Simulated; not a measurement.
# From HSE06 to G0W0: SnSe2 (layers cut from the bulk crystal), part 2 of 2

Aim: the quasiparticle gap of SnSe2 (layers cut from the bulk crystal), starting from HSE06.

HSE06, then G0W0 on it, plane waves, PAW. Known limits of the many-body steps: not at the basis limit; coarse mesh for a sheet; no spin-orbit coupling.

So far. Step 2 (HSE06 levels on the mesh and at the corners of the zone): The gap is indirect, with the least direct gap 0.30 eV higher.

In doubt: masses and optical values from hybrid runs of this build are listed as unsure, which bears on the screening that GW takes from such a start.

## 3. The quasiparticle correction

Now the one-shot GW correction: screening in the RPA, then the self-energy of the levels asked for. This step takes PAW set soft_1 files.

This step: G0W0 on HSE06, plane waves, PAW; PAW set soft_1.

Contents of input.yaml:

```yaml
crystal:
  lattice:
    - [3.8365779286, 0.0, 0.0]
    - [-1.9182889643, 3.3225739498, 0.0]
    - [0.0, 0.0, 41.6]
  atoms:
    - { symbol: Se, position: [0.3333333333, 0.6666666667, 0.3897155451] }
    - { symbol: Sn, position: [0.0, 0.0, 0.4280343979] }
    - { symbol: Se, position: [0.6666666667, 0.3333333333, 0.4663695837] }
    - { symbol: Se, position: [0.3333333333, 0.6666666667, 0.5336304163] }
    - { symbol: Sn, position: [0.0, 0.0, 0.5719656021] }
    - { symbol: Se, position: [0.6666666667, 0.3333333333, 0.6102844549] }
  periodic: [true, true, false]
kpoints:
  mp_grid: { grid: [6, 6, 1] }
hamiltonian:
  xc: hse06
  pseudopotentials: { kind: paw, paw: { folder: soft_1 } }
scf:
  occupations: { method: fixed }
gw:
  n_empty_bands: 293
  ecut_chi: 39
  qp_bands: [v2, c2]
  qp_kpoints: band_edges
  screening: { model: contour_deformation }
```

Command:

```
$ dft run input.yaml --threads 2 --pin off --max-ram 92160MiB --backend cuda --events-out ev --progress --plain --runs-dir out --devices 1 --max-vram 13GiB
```

Numbers of over 12 decimals in the logs are rounded to 6 here.

The log of the run:

```text
GPUs: using 1 of 1 available (devices: 1).
[...]
GPU FFT provider: cuFFT
GPU libraries: cuBLAS 13.8.2, cuFFT 12.4.0, cuSOLVER 12.3.4
Crystal: 6 atoms, lattice volume = 530.288 Å³
Basis set: ecut = 420 eV, 10375 PW (Γ)
Bands: 56, of which v1, the nominal top of the filled ones, is band 46 counted from 1 (45 counted from 0)
Symmetry: 12 space group operations
[...]
k-points: 7 of 36
[...]
GPU buffer pool allocated for 209952 grid points (all kernels)
[...]
SCF iter   8: F=-33926.889088 eV  HF=-33926.889105 eV  |F-HF|=1.71e-5  |Δ(HF+E_count)|=   8.07e-5  Δρ=5.42e-5  dr2=2.59e-5  ethr=1.46e-6  ⟨swp⟩=3.1  Hψ=908  notcnv=0
SCF 1 stopped early in 8 iterations: F = -33926.889088 eV  dr2 = 2.59e-5
[...]
GPU FFT provider: cuFFT
GPU libraries: cuBLAS 13.8.2, cuFFT 12.4.0, cuSOLVER 12.3.4
[...]
GPU buffer pool allocated for 209952 grid points (all kernels)
[...]
Frozen-core exchange: fock
SCF iter   1: F=—  HF=-33941.112806 eV  |F-HF|=—  |Δ(HF+E_count)|=         —  Δρ=2.81e-3  dr2=4.58e-2  ethr=2.81e-7  ⟨swp⟩=14.0  Hψ=2386  notcnv=0
[...]
SCF iter   6: F=-33941.109154 eV  HF=-33941.109164 eV  |F-HF|=9.61e-6  |Δ(HF+E_count)|=   4.03e-4  Δρ=5.80e-5  dr2=1.74e-5  ethr=1.23e-8  ⟨swp⟩=5.3  Hψ=1564  notcnv=0
SCF 2 stopped early in 6 iterations: F = -33941.109154 eV  dr2 = 1.74e-5
hybrid outer 1: dexx = +2.780e-2 eV, tail = 3.29e-4 eV
GPU FFT provider: cuFFT
GPU libraries: cuBLAS 13.8.2, cuFFT 12.4.0, cuSOLVER 12.3.4
GPU buffer pool allocated for 209952 grid points (all kernels)
[...]
Frozen-core exchange: fock
SCF iter   1: F=—  HF=-33941.109274 eV  |F-HF|=—  |Δ(HF+E_count)|=         —  Δρ=2.76e-5  dr2=3.01e-6  ethr=1.79e-6  ⟨swp⟩=2.6  Hψ=873  notcnv=0
[...]
SCF iter   5: F=-33941.109281 eV  HF=-33941.109281 eV  |F-HF|=3.70e-8  |Δ(HF+E_count)|=   9.89e-8  Δρ=2.13e-6  dr2=2.24e-8  ethr=5.65e-11  ⟨swp⟩=4.3  Hψ=1263  notcnv=0
SCF 3 converged in 5 iterations: F = -33941.109281 eV  dr2 = 2.24e-8
[...]
NSCF: frozen V_eff on 7 k-points
Exchange-term sweep: 0 of 7 (spin, k) points
Exchange-term sweep: 1 of 7 (spin, k) points
Exchange-term sweep: 2 of 7 (spin, k) points
Exchange-term sweep: 3 of 7 (spin, k) points
Exchange-term sweep: 4 of 7 (spin, k) points
Exchange-term sweep: 5 of 7 (spin, k) points
Exchange-term sweep: 6 of 7 (spin, k) points
Exchange-term sweep: 7 of 7 (spin, k) points
G₀W₀ screening: q 1/7
[... further progress lines ...]
[...]
Free energy (F): -33941.109282 eV
Frozen-core exchange: fock
[...]
Internal energy: -33941.109282 eV  (E = F + TS)
E sigma→0 (E₀):  -33941.109282 eV
Fermi energy:    -6.472783 eV
[...]
--- Band table (eV; the first three rows and the last of 7) ---
  k-point 0: bands = [... 42 lower, -6.7113, -6.7113, -6.5803, -6.5803, -4.4890, -3.5840, -2.6495, -2.5457]
  k-point 1: bands = [... 42 lower, -7.7385, -6.7935, -6.6879, -6.4728, -3.7339, -3.4049, -1.9132, -1.5242]
  k-point 2: bands = [... 42 lower, -7.6375, -7.0460, -6.9631, -6.6528, -4.7387, -4.3286, -1.6065, -1.3740]
  k-point 6: bands = [... 42 lower, -7.9384, -7.9384, -7.0805, -7.0805, -4.4467, -3.6226, -0.7914, -0.7914]
  the weakly bound empty levels are not read free of the cell's end (exact_exchange)
  guard bands above this table: 6 of the run's 56 bands. The solve was not asked for them (output.publish_guard_bands: true or output.eigenvalues: true publishes all)
--- G₀W₀: contour deformation, 6 samples at zero and on the imaginary axis and 2 off it, 36 q-points, 293 empty bands' worth ---
  eigenvalues of the whole cell's RPA ε∞ on this k-mesh (on a slab, of 1 + 4πα/V) = 1.2442, 3.4497, 3.4497; static W/v taken at q = 0 is 0.453330
  gw.qp_kpoints: band_edges: 6 of 7 stored k-points solved, in 1 pass; an edge of the gap read off the rows below is read off those points alone
    valence top: of the k-points left out ik 5 came nearest to being solved in a further pass, in band 46 (counted from 1, as in the quasiparticle table): it holds the edge there only if its correction is more favourable than any solved in that band by at least 0.515 eV; those differ by 0.052 eV
    conduction bottom: of the k-points left out ik 5 came nearest to being solved in a further pass, in band 47 (counted from 1, as in the quasiparticle table): it holds the edge there only if its correction is more favourable than any solved in that band by at least 0.890 eV; those differ by 0.111 eV
    ik  band        ε_KS         Σx   Σc(E_QP)       V_xc       Z   E_QP_lin       E_QP  E_QP is
     0    45     -6.5803   -17.4793     1.7672   -15.9542  0.7625    -6.3394    -6.3382  root
     0    46     -6.5803   -17.4793     1.7672   -15.9542  0.7625    -6.3394    -6.3382  root
     0    47     -4.4890   -11.3657    -2.5143   -14.5623  0.7953    -3.7991    -3.8067  root
     0    48     -3.5840   -11.4041    -2.7159   -14.8658  0.7846    -2.8254    -2.8383  root
     1    45     -6.6879   -17.3887     1.8470   -15.7706  0.7588    -6.4601    -6.4590  root
     1    46     -6.4728   -17.4988     1.7754   -15.9702  0.7637    -6.2271    -6.2260  root
     1    47     -3.7339   -11.3704    -2.7237   -14.8412  0.7770    -2.9737    -2.9869  root
     1    48     -3.4049   -11.6623    -2.8217   -15.2584  0.7708    -2.6144    -2.6305  root
     2    45     -6.9631   -17.2504     1.9273   -15.5255  0.7539    -6.7616    -6.7607  root
     2    46     -6.6528   -17.4174     1.8270   -15.8177  0.7607    -6.4265    -6.4255  root
     2    47     -4.7387   -10.7682    -2.5149   -13.9607  0.7840    -4.0530    -4.0611  root
     2    48     -4.3286   -10.4437    -2.7274   -13.8484  0.7815    -3.6415    -3.6513  root
     3    45     -7.1137   -17.2093     1.9718   -15.4308  0.7507    -6.9213    -6.9204  root
     3    46     -6.7737   -17.3844     1.8585   -15.7450  0.7588    -6.5556    -6.5546  root
     3    47     -5.1835   -10.5482    -2.4482   -13.6438  0.7859    -4.5294    -4.5362  root
     3    48     -4.8648   -10.8096    -2.4469   -13.9250  0.7844    -4.1887    -4.1964  root
     4    45     -7.1801   -16.9649     2.0497   -15.0915  0.7529    -7.0046    -7.0038  root
     4    46     -6.6211   -17.3337     1.8821   -15.6806  0.7613    -6.3932    -6.3921  root
     4    47     -3.6724   -11.3672    -2.8010   -14.9261  0.7692    -2.8992    -2.9145  root
     4    48     -3.6544   -11.6916    -2.7331   -15.1993  0.7692    -2.8634    -2.8798  root
     6    45     -7.0805   -17.0832     1.9979   -15.2801  0.7535    -6.8866    -6.8857  root
     6    46     -7.0805   -17.0832     1.9979   -15.2801  0.7535    -6.8866    -6.8857  root
     6    47     -4.4467   -10.5007    -2.6042   -13.7740  0.7802    -3.7689    -3.7776  root
     6    48     -3.6226   -11.1540    -2.8983   -14.7970  0.7640    -2.8603    -2.8780  root
```

Elapsed: 88 s, on 1 × NVIDIA H100 80GB HBM3 (shared by 6 runs) with 2 threads of AMD EPYC 7R13 (Zen 3), shared host; peak memory 2.5 GiB; 2 min of CPU time.

Numbers from this step:

| Item | Value |
| --- | --- |
| bands summed | 339 |
| plane waves in the screening matrix | 253 |
| q-points in the mesh | 36 |
| G0W0 gap on the mesh | 1.690 eV |
| k of the valence top | 0, 0.1667, 0 |
| k of the conduction bottom | 0, -0.5, 0 |
| starting gap on the mesh | 1.289 eV |
| Z at the valence top | 0.7637 |
| Z at the conduction bottom | 0.7859 |
| least direct G0W0 gap on the computed points | 2.018 eV |

The gap on the mesh goes from 1.29 eV to 1.69 eV, a correction of +0.40 eV. Between the two edge states, bare exchange in place of the xc potential would open the gap by 4.62 eV, and correlation takes back 4.22 eV.

Limits: finite bands, cutoff and mesh; coarse mesh for a sheet; no spin-orbit coupling. v1 is the top filled band, c1 the lowest empty one. Levels before and after the correction, in eV, zero at the valence-band top of each column:

|  | conduction bottom | valence top |
| --- | --- | --- |
| HSE06 | 1.29 | 0.00 |
| G0W0 | 1.69 | 0.00 |

|  | level | occupation | energy (eV) |
| --- | --- | --- | --- |
| HSE06 | (0 0.167 0) v2 | 2 | -0.215 |
| HSE06 | (0 0.167 0) v1 | 2 | 0.000 |
| HSE06 | (0 0.167 0) c1 | 0 | 2.739 |
| HSE06 | (0 0.167 0) c2 | 0 | 3.068 |
| HSE06 | (0 -0.5 0) v2 | 2 | -0.641 |
| HSE06 | (0 -0.5 0) v1 | 2 | -0.301 |
| HSE06 | (0 -0.5 0) c1 | 0 | 1.289 |
| HSE06 | (0 -0.5 0) c2 | 0 | 1.608 |
| G0W0 | (0 0.167 0) v2 | 2 | -0.233 |
| G0W0 | (0 0.167 0) v1 | 2 | 0.000 |
| G0W0 | (0 0.167 0) c1 | 0 | 3.239 |
| G0W0 | (0 0.167 0) c2 | 0 | 3.595 |
| G0W0 | (0 -0.5 0) v2 | 2 | -0.694 |
| G0W0 | (0 -0.5 0) v1 | 2 | -0.329 |
| G0W0 | (0 -0.5 0) c1 | 0 | 1.690 |
| G0W0 | (0 -0.5 0) c2 | 0 | 2.030 |

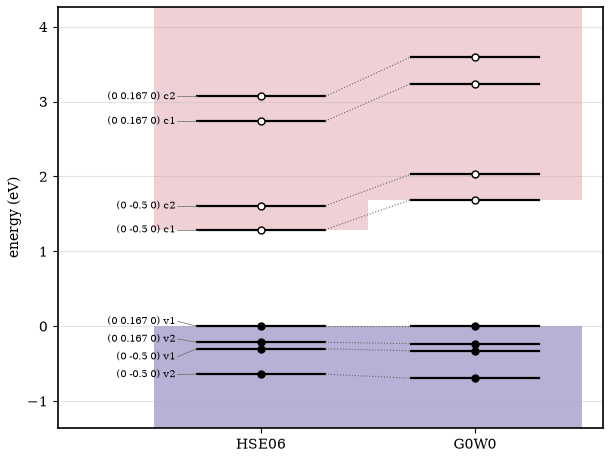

Levels before and after the correction. Shaded: valence and conduction bands. Filled marks are occupied levels, open marks empty ones.

The parts of the quasiparticle energy at the two band edges (eV; QP = start + Σx + Σc − Vxc):

| run | edge | start | Σx | Σc | Vxc | Z | QP |
| --- | --- | --- | --- | --- | --- | --- | --- |
| G0W0 | valence top | -6.47 | -17.50 | 1.78 | -15.97 | 0.76 | -6.23 |
| G0W0 | conduction bottom | -5.18 | -10.55 | -2.45 | -13.64 | 0.79 | -4.54 |

For a hybrid start, Vxc holds its share of exact exchange.

## 4. Summary of results

```yaml
hse06_gap: 1.29 eV, indirect
g0w0_gap_on_the_mesh: 1.69 eV, from k = (0.000, 0.167, 0.000) to k = (0.000, -0.500, 0.000)
gw_settings: 6×6×1 mesh, 293 empty bands, screening to 39 eV, PAW set soft_1 files
known_limits: not at the basis limit; coarse mesh for a sheet; no spin-orbit coupling
```

In words: G0W0 changes the gap by +0.40 eV, from 1.29 eV to 1.69 eV on the mesh: the valence edge shifts by +0.25 eV and the conduction edge by +0.65 eV on the run's own scale; in a sheet such absolute shifts are far from their band limit. Z is 0.76 and 0.79 at the edges, as usual for well-defined quasiparticles. Bands and cutoff are finite, so the gap is not at the basis limit. The miss can reach some tenths of an eV and take either sign; the mesh is an error of its own. Mesh or cutoff lie under what a gap needs, so these runs test behaviour and cost; their gaps are not to be quoted. The mesh in the plane is coarse for a sheet; gap and any exciton binding can still move on denser ones. The many-body steps are scalar-relativistic: spin-orbit coupling is not in them.

[Paths, hosts, dates, memory and timing lines, banners, echoed tables and standing remarks are left out of the program output.]

[Logs are printed without paths, hosts, clocks, repeated set-up lines and the standing remarks that a program may print on its own settings, such as how far it seeks lower states.]

[Runs of the session that timed out or met a known fault of the program may be left out.]

[Cells called generated may have been cut or substituted from an entry of the Crystallography Open Database or the Materials Project.]

[Hosts, paths, dates, database ids (printed as entryN), source tags and the programs' standing remarks are cut or masked in the printed files.]
